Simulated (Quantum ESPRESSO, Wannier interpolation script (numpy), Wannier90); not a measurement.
# Spin Hall response of Sc, part 2 of 2

Aim: the intrinsic spin Hall conductivity of Sc and its change with filling.

Quantum ESPRESSO and Wannier90; PBE, plane waves, spinors with spin–orbit coupling; Wannier interpolation.

So far. Step 2 (Self-consistent run): The run, held to time reversal, converged; its Fermi energy lies at 9.09 eV on this program's zero.

## Step 7: Check of the interpolation

Level of this step: PBE plane-wave DFT on spinors with spin-orbit coupling, PseudoDojo norm-conserving fully relativistic potentials; Wannier interpolation (Wannier90).

Before any sum the model is held against the path.

Input file w.win:

```
(the same file with)
geninterp = true
```

Command:

```console
OMP_NUM_THREADS=1 postw90.x w > geninterp.out
```

The log of the run:

```text
[excerpt: banners, tables of k-points and intermediate centres left out]
                                    SYSTEM
                                    ------
                              Lattice Vectors (Ang)
                    a_1     3.309000   0.000000   0.000000
                    a_2    -1.654500   2.865678   0.000000
                    a_3     0.000000   0.000000   5.273300
                   Unit Cell Volume:      50.00422  (Ang^3)
                        Reciprocal-Space Vectors (Ang^-1)
                    b_1     1.898817   1.096282  -0.000000
                    b_2     0.000000   2.192565   0.000000
                    b_3     0.000000  -0.000000   1.191509
 *----------------------------------------------------------------------------*
 |   Site       Fractional Coordinate          Cartesian Coordinate (Ang)     |
 +----------------------------------------------------------------------------+
 | sc   1   0.33333   0.66667   0.25000   |   -0.00000   1.91045   1.31832    |
 | sc   2   0.66667   0.33333   0.75000   |    1.65450   0.95523   3.95498    |
 *----------------------------------------------------------------------------*
 *-------------------------------- POSTW90 -----------------------------------*
 |  Number of Wannier Functions               :                36             |
 |  Number of electrons per state             :                 1             |
 |  Scissor shift applied to conduction bands :             0.000             |
 |  Number of valence bands                   :       not defined             |
 |  Fermi energy (eV)                         :             0.000             |
 |  Output verbosity (1=low, 5=high)          :                 1             |
 |  Timing Level (1=low, 5=high)              :                 1             |
[... cut ...]
 *----------------------------------------------------------------------------*
 *----------------------------------------------------------------------------*
 *------------------------Generic Band Interpolation--------------------------*
 |  Compute Properties at given k-points      :                 T             |
 |  Calculate band gradients                  :                 F             |
 |  Write data into a single file             :                 T             |
 *----------------------------------------------------------------------------*
 *---------------------------------- K-MESH ----------------------------------*
 +----------------------------------------------------------------------------+
 |                    Distance to Nearest-Neighbour Shells                    |
 |                    ------------------------------------                    |
 |          Shell             Distance (Ang^-1)          Multiplicity         |
 |          -----             -----------------          ------------         |
 +----------------------------------------------------------------------------+
 | The b-vectors are chosen automatically                                     |
 | The following shells are used:                       1,  2                 |
 +----------------------------------------------------------------------------+
 |                        Shell   # Nearest-Neighbours                        |
 |                        -----   --------------------                        |
 |                          1               2                                 |
 |                          2               6                                 |
 +----------------------------------------------------------------------------+
 | Completeness relation is fully satisfied [Eq. (B1), PRB 56, 12847 (1997)]  |
 +----------------------------------------------------------------------------+
 |                  b_k Vectors (Ang^-1) and Weights (Ang^2)                  |
 |                  ----------------------------------------                  |
 |            No.         b_k(x)      b_k(y)      b_k(z)        w_b           |
 |            ---        --------------------------------     --------        |
 +----------------------------------------------------------------------------+
 |                           b_k Directions (Ang^-1)                          |
 |                           -----------------------                          |
 |            No.           x           y           z                         |
 |            ---        --------------------------------                     |
 +----------------------------------------------------------------------------+
 Reading restart information from file w.chk :
 written on   at 22:32:26 ... done
 *---------------------------------------------------------------------------*
 |                      Generic Band Interpolation routines                  |
 *---------------------------------------------------------------------------*
 |                                All done.                                  |
 *---------------------------------------------------------------------------*
 *===========================================================================*
 *===========================================================================*
 All done: postw90 exiting
```

Wannier model against the run's bands. Electronic bands along the path, in eV, zero at the Fermi level; # counts the bands kept:

| point | #1 | #2 | #3 | #4 | #5 | #6 | #7 | #8 |
| --- | --- | --- | --- | --- | --- | --- | --- | --- |
| Γ | -5.10 | -5.10 | -1.65 | -1.65 | 0.41 | 0.41 | 1.59 | 1.59 |
| M | -1.55 | -1.55 | -1.03 | -1.03 | -0.68 | -0.68 | -0.34 | -0.34 |
| K | -0.67 | -0.67 | -0.64 | -0.64 | -0.61 | -0.61 | -0.44 | -0.44 |
| Γ | -5.10 | -5.10 | -1.65 | -1.65 | 0.41 | 0.41 | 1.59 | 1.59 |
| A | -3.73 | -3.73 | -3.73 | -3.73 | 0.86 | 0.86 | 0.86 | 0.86 |
| L | -1.45 | -1.45 | -1.45 | -1.45 | 0.06 | 0.06 | 0.06 | 0.06 |

The same for DFT:

| point | #1 | #2 | #3 | #4 | #5 | #6 | #7 | #8 |
| --- | --- | --- | --- | --- | --- | --- | --- | --- |
| Γ | -5.10 | -5.10 | -1.65 | -1.65 | 0.41 | 0.41 | 1.59 | 1.59 |
| M | -1.58 | -1.58 | -1.03 | -1.03 | -0.68 | -0.68 | -0.29 | -0.29 |
| K | -0.66 | -0.66 | -0.65 | -0.65 | -0.58 | -0.58 | -0.44 | -0.44 |
| Γ | -5.10 | -5.10 | -1.65 | -1.65 | 0.41 | 0.41 | 1.59 | 1.59 |
| A | -3.62 | -3.62 | -3.62 | -3.62 | 0.89 | 0.89 | 0.89 | 0.89 |
| L | -1.45 | -1.45 | -1.45 | -1.45 | 0.04 | 0.04 | 0.04 | 0.04 |

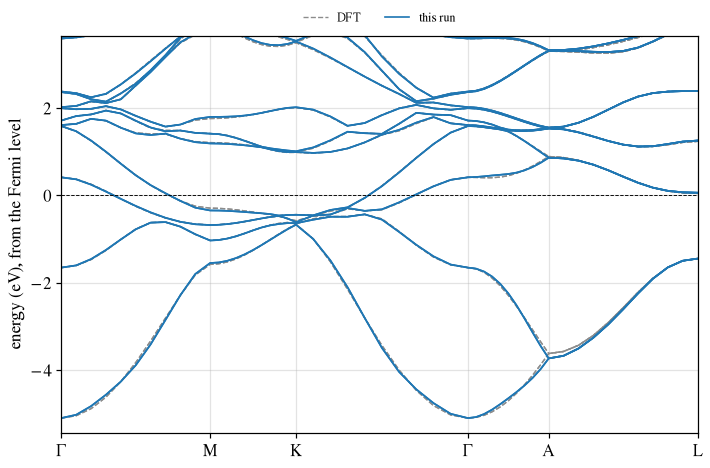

Electronic bands along the path; dashed: DFT.

Numbers from this step:

```
miss along the path near the Fermi energy, r.m.s.  : 0.0137 eV
miss along the path near the Fermi energy, largest : 0.0531 eV
```

## Step 8: Sums over the zone

The spin Berry curvature peaks sharply where spin–orbit coupling splits states near the Fermi energy, so the sum is repeated on finer meshes, and a temperature smooths the occupation step.

A script takes Wannier90's subspace and gauge as they are, with no iterations of its own, and reads the exact spin matrices. Pairs of states closer than 0.02 eV are damped in the spin and orbital sums (the key broadening serves the optics alone). Meshes are rounded to multiples of the Wannier mesh, and the results are averaged over the point group, which imposes its zeros and equalities. The key l_leaves_out drops the listed p shells from the orbital operator. 

Input file berry.in:

```
seed = w
model = wannier90
reduce_mesh = true
fermi_energy = 9.08961
temperature = 300
threads = 4
electrons = 6
meshes = 35 35 21  70 70 42  105 105 63
outer_window = 3.79 39.02
frozen_window = 3.79 12.09
l_leaves_out = 2 5  # p shells of the metals
broadening = 0.2
```

Command:

```console
python berry.py berry.in
```

The log of the run:

```text
Wannier interpolation of Berry-phase quantities

 bands 74, functions 36, k-points 75 (5 5 3), neighbours 8
 states in the outer window: 64 to 70; frozen: 14 to 20
 subspace: Omega_I = 36.3792 A^2 [...]; least singular value of the projections 1.42e-01; [...]; share on the trial orbitals 0.9859
 total spread 62.0128 A^2
   n      centre (A)                     spread (A^2)
   1    0.0000    1.9104    1.3183     2.4588
   2    0.0000    1.9104    1.3183     2.4588
   3    0.0000    1.9105    1.3183     2.6936
   4    0.0000    1.9105    1.3183     2.6936
   5    0.0000    1.9227    1.3183     2.6117
   6    0.0000    1.9227    1.3183     2.6117
[...]
sums are averaged over 48 operations of the point group (24 with time reversal)
 Fermi level of the model for 6 electrons at 300 K: 9.0993 eV (+10 meV from the typed one)
 model ready after 13 s

 anomalous Hall conductivity at the Fermi level (S/cm)
   mesh            T = 0: yz          zx          xy    |  T: yz          zx          xy       seconds   points summed
   35   35   21          0.0         0.0         0.0  |         0.0         0.0         0.0      25.5     25725
   70   70   42          0.0         0.0         0.0  |         0.0         0.0         0.0      13.5     14400
  105  105   63          0.0         0.0         0.0  |         0.0         0.0         0.0      40.8     39600
 mesh 35 35 21: spin Hall z:xy x:yz y:zx      29.7      12.1      11.1; orbital    3623.2    2958.2    2832.2; Nernst   0.000   0.000   0.000
 mesh 70 70 42: spin Hall z:xy x:yz y:zx      37.4      11.9      11.0; orbital    3611.7    2958.9    2841.3; Nernst   0.000   0.000   0.000
 mesh 105 105 63: spin Hall z:xy x:yz y:zx      36.0      12.0      11.0; orbital    3624.7    2958.4    2826.7; Nernst   0.000   0.000   0.000
 largest part removed by the averaging on the shifted mesh 35 35 21 (noise of model and mesh): ahc 0, shc 0, ohc 33

 at the Fermi level, T = 300 K: states below 6.000, density of states 4.329 /eV a cell
[...]
plasma energies xx yy zz (eV):    2.916    2.916    4.808
[...]
spin Hall conductivity ((hbar/e) S/cm); rows current, columns field
   x         0.0        0.0        0.0
             0.0        0.0       12.0
             0.0      -11.0        0.0
   y         0.0        0.0      -12.0
             0.0        0.0        0.0
            11.0        0.0        0.0
   z         0.0       36.0        0.0
           -36.0        0.0        0.0
             0.0        0.0        0.0
 orbital (atom-centred) Hall conductivity ((hbar/e) S/cm); rows current, columns field
   x         0.0        0.0        0.0
             0.0        0.0     2958.4
             0.0    -2826.7        0.0
   y         0.0        0.0    -2958.4
             0.0        0.0        0.0
          2826.7        0.0        0.0
   z         0.0     3624.7        0.0
         -3624.7        0.0        0.0
             0.0        0.0        0.0
[...]
done after 93 s
```

The job ended after 94 s (4 threads; peak memory 0.42 GiB).

The model follows the run's bands within 1.5 eV of the Fermi energy to 14 meV r.m.s. and 53 meV at worst, inside the 50 and 400 meV that were set as limits.

On the meshes from coarse to fine the spin Hall component z:xy at 300 K reads 30, 37 and 36 (hbar/e) S/cm. The last step changes it by about 4 %.

T = 300 K, mesh [105, 105, 63]. The spin Hall conductivity by shift of the Fermi energy, zero at the neutral filling; values in (hbar/e) S/cm:

| shift of the Fermi energy (eV) | z:xy | x:yz | y:zx |
| --- | --- | --- | --- |
| -1.4 | 13.1 | 5.10 | 4.80 |
| -1.2 | 18.0 | 7.90 | 7.40 |
| -1.0 | 26.8 | 12.5 | 11.8 |
| -0.8 | 51.6 | 21.4 | 20.6 |
| -0.6 | 169 | 62.0 | 60.2 |
| -0.4 | 134 | 89.1 | 88.5 |
| -0.2 | 118 | 29.1 | 28 |
| 0.0 | 36.0 | 12.0 | 11.0 |
| 0.2 | 0.9 | 40.5 | 40.8 |
| 0.4 | 5.4 | 1.1 | 2.8 |
| 0.6 | -12.1 | -9.10 | -2.70 |
| 0.8 | -29.4 | -22.8 | -3 |
| 1.0 | -36.8 | -29.9 | -16.9 |
| 1.2 | -53.3 | -61.5 | -57.3 |
| 1.4 | -116 | -122 | -124 |

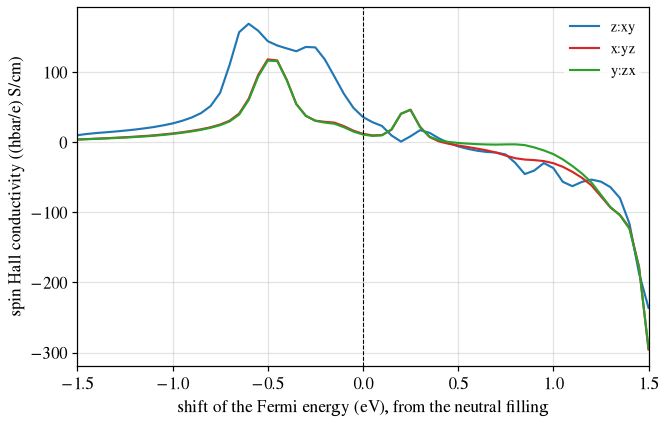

Spin Hall conductivity, plotted against shift of the Fermi energy.

Lorentzian half width 0.2 eV; sound only where both levels lie in the frozen window. The interband conductivity by photon energy:

| photon energy (eV) | Re xx = Re yy (S/cm) | Re zz (S/cm) |
| --- | --- | --- |
| 0.0000 | 1519 | 685 |
| 0.2500 | 1692 | 807 |
| 0.5000 | 2080 | 1043 |
| 0.7500 | 2795 | 1337 |
| 1.0000 | 3805 | 1994 |
| 1.2500 | 4622 | 3145 |
| 1.5000 | 5136 | 4468 |
| 1.7500 | 5186 | 5332 |
| 2.0000 | 4776 | 5791 |
| 2.2500 | 4092 | 5818 |
| 2.5000 | 3748 | 4980 |
| 2.7500 | 3552 | 4023 |
| 3.0000 | 3224 | 3469 |
| 3.2500 | 3077 | 3226 |
| 3.5000 | 3242 | 3286 |
| 3.7500 | 3516 | 3325 |
| 4.0000 | 3350 | 3043 |
| 4.2500 | 2632 | 2499 |
| 4.5000 | 2074 | 2010 |
| 4.7500 | 1838 | 1746 |
| 5.0000 | 1769 | 1725 |
| 5.2500 | 1946 | 1912 |
| 5.5000 | 2567 | 2500 |
| 5.7500 | 3701 | 3678 |
| 6.0000 | 5137 | 3852 |

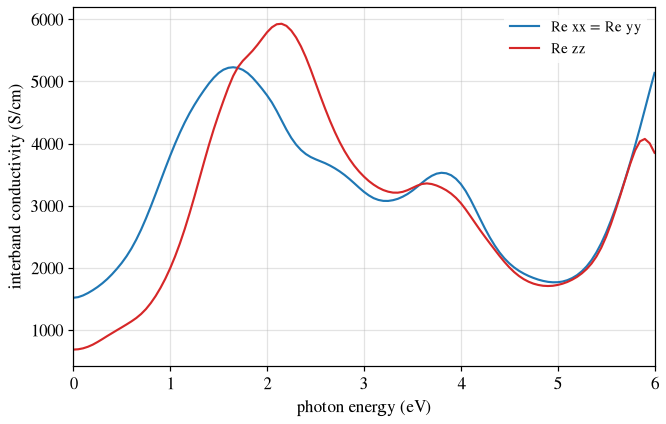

Interband conductivity, plotted against photon energy.

## Step 9: Spin Hall conductivity by postw90

postw90 gives one component by its own formula, as a check of size and sign.

Input file w.win:

```
(the same file with)
berry = true
berry_task = shc
shc_method = qiao
berry_kmesh = 20 20 12
shc_alpha = 3
shc_beta = 1
shc_gamma = 2
kubo_adpt_smr = false
kubo_smr_fixed_en_width = 0.1
fermi_energy_min = 8.0896
fermi_energy_max = 10.0896
fermi_energy_step = 0.1
```

Command:

```console
OMP_NUM_THREADS=1 mpirun -n 4 postw90.x w > shc.out
```

The log of the run:

```text
[excerpt: banners, tables of k-points and intermediate centres left out]
                                    SYSTEM
                                    ------
                              Lattice Vectors (Ang)
                    a_1     3.309000   0.000000   0.000000
                    a_2    -1.654500   2.865678   0.000000
                    a_3     0.000000   0.000000   5.273300
                   Unit Cell Volume:      50.00422  (Ang^3)
                        Reciprocal-Space Vectors (Ang^-1)
                    b_1     1.898817   1.096282  -0.000000
                    b_2     0.000000   2.192565   0.000000
                    b_3     0.000000  -0.000000   1.191509
 *----------------------------------------------------------------------------*
 |   Site       Fractional Coordinate          Cartesian Coordinate (Ang)     |
 +----------------------------------------------------------------------------+
 | sc   1   0.33333   0.66667   0.25000   |   -0.00000   1.91045   1.31832    |
 | sc   2   0.66667   0.33333   0.75000   |    1.65450   0.95523   3.95498    |
 *----------------------------------------------------------------------------*
 *-------------------------------- POSTW90 -----------------------------------*
 |  Number of Wannier Functions               :                36             |
 |  Number of electrons per state             :                 1             |
 |  Scissor shift applied to conduction bands :             0.000             |
 |  Number of valence bands                   :       not defined             |
 |  Fermi energy     :      21 steps from    8.090 to   10.090 eV             |
 |  Output verbosity (1=low, 5=high)          :                 1             |
 |  Timing Level (1=low, 5=high)              :                 1             |
[... cut ...]
 +----------------------------------------------------------------------------+
 | Completeness relation is fully satisfied [Eq. (B1), PRB 56, 12847 (1997)]  |
 +----------------------------------------------------------------------------+
 |                  b_k Vectors (Ang^-1) and Weights (Ang^2)                  |
 |                  ----------------------------------------                  |
 |            No.         b_k(x)      b_k(y)      b_k(z)        w_b           |
 |            ---        --------------------------------     --------        |
 +----------------------------------------------------------------------------+
 |                           b_k Directions (Ang^-1)                          |
 |                           -----------------------                          |
 |            No.           x           y           z                         |
 |            ---        --------------------------------                     |
 +----------------------------------------------------------------------------+
 Reading restart information from file w.chk :
 written on   at 22:32:26 ... done
 Reading overlaps from w.mmn in get_AA_R
 Reading spin matrices from w.spn in get_SS_R : Created
 Reading spin matrices from w.spn in get_SHC_R : Created
 Reading overlaps from w.mmn in get_SHC_R
 Properties calculated in module  b e r r y
   * Spin Hall Conductivity
     Qiao's SHC (Phys.Rev.B 98.214402)
     Fermi energy scan
 Calculation started
   k-points       wall      diff
 Interpolation grid: 20 20 12
 Using fixed smearing
       fixed smearing width    0.100 eV
 Output data files related to Spin Hall conductivity:
   * w-shc-fermiscan.dat
 All done: postw90 exiting
```

T = 0 K, mesh [20, 20, 12]. Spin Hall conductivity, y:zx against shift of the Fermi energy, zero at the Fermi energy typed for the model:

| shift of the Fermi energy (eV) | spin Hall conductivity, y:zx ((hbar/e) S/cm) |
| --- | --- |
| -1.000 | -39.4 |
| -0.900 | -35.2 |
| -0.800 | -31.2 |
| -0.700 | -20.3 |
| -0.600 | -0.9 |
| -0.500 | 23 |
| -0.400 | 10.7 |
| -0.300 | -14.3 |
| -0.200 | -25.9 |
| -0.100 | -27 |
| 0.000 | -37 |
| 0.100 | -40.4 |
| 0.200 | 46.5 |
| 0.300 | -2.1 |
| 0.400 | -88.2 |
| 0.500 | -90.6 |
| 0.600 | -90.1 |
| 0.700 | -86.9 |
| 0.800 | -82.8 |
| 0.900 | 161 |
| 1.000 | 155 |

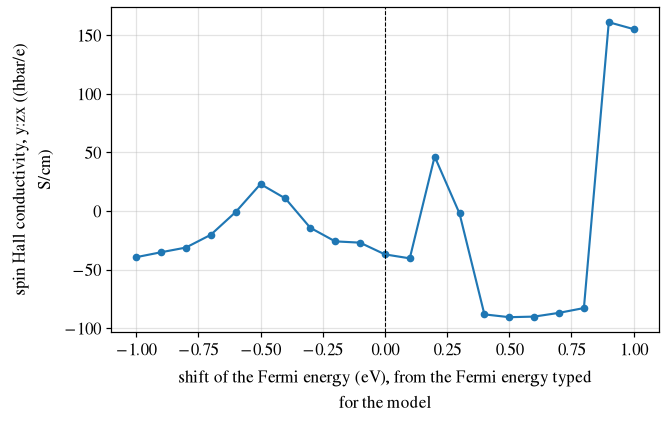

Spin Hall conductivity, y:zx, plotted against shift of the Fermi energy.

The scan is centred on the Fermi energy typed for the model. At zero temperature and on this coarse mesh it is a rough check: at zero shift it gives -37, and the dense sum at 300 K gave 11 for this component. The two also damp close pairs of states differently (0.1 and 0.02 eV), which matters where spin–orbit splittings are that small.

## Step 10: A check by hand

The volume an atom is 25.00 Å³, and its cube root, d = 2.92 Å, serves as a length scale. One conductance quantum over that length gives (e²/h)/d = 3.874×10⁻⁵ S / 2.92×10⁻⁸ cm = 1327 S/cm. The computed 36 (ħ/e) × S/cm is 0.03 of that. For a sample with a resistivity of 50 μΩ cm (σ = 2×10⁴ S/cm, a value assumed for the example) the spin Hall angle, θ = (2e/ħ) σ_s/σ, would be 2 × 36/20000 = 0.36 %; authors who leave out the factor 2 quote half of that.

## Step 11: Results

```
spin Hall conductivity z:xy (spin:current,field) at 300 K : 36 (hbar/e) S/cm
Wannier functions                                         : 36, miss along the path 14 meV r.m.s. near the Fermi energy
```

In words: The spin Hall conductivity z:xy is 36 (hbar/e) S/cm, a small value. Within ±1.0 eV this spin Hall component is largest in size, about 169, with the Fermi energy shifted by -0.60 eV, and it changes sign in that range; away from zero shift the mesh wasn't checked. Only the intrinsic part is computed; wherever there are carriers, scattering adds side-jump and skew parts of either sign.

[Logs and program files are shortened in this print: banners, set-up blocks, solver, clock and traceback lines can be left out without a mark of their own.]

[Logs are printed without paths, hosts, clocks, repeated set-up lines and the standing remarks that a program may print on its own settings, such as how far it seeks lower states.]

[Hosts, paths, dates, database ids (printed as entryN), source tags and the programs' standing remarks are cut or masked in the printed files.]

[Where a cell is said to come from a database of computed structures, the database is the Materials Project.]

[Lattice constants of own cells that a recipe calls measured were typed without a cited source.]

[This study's Quantum ESPRESSO runs used version 7.5.]
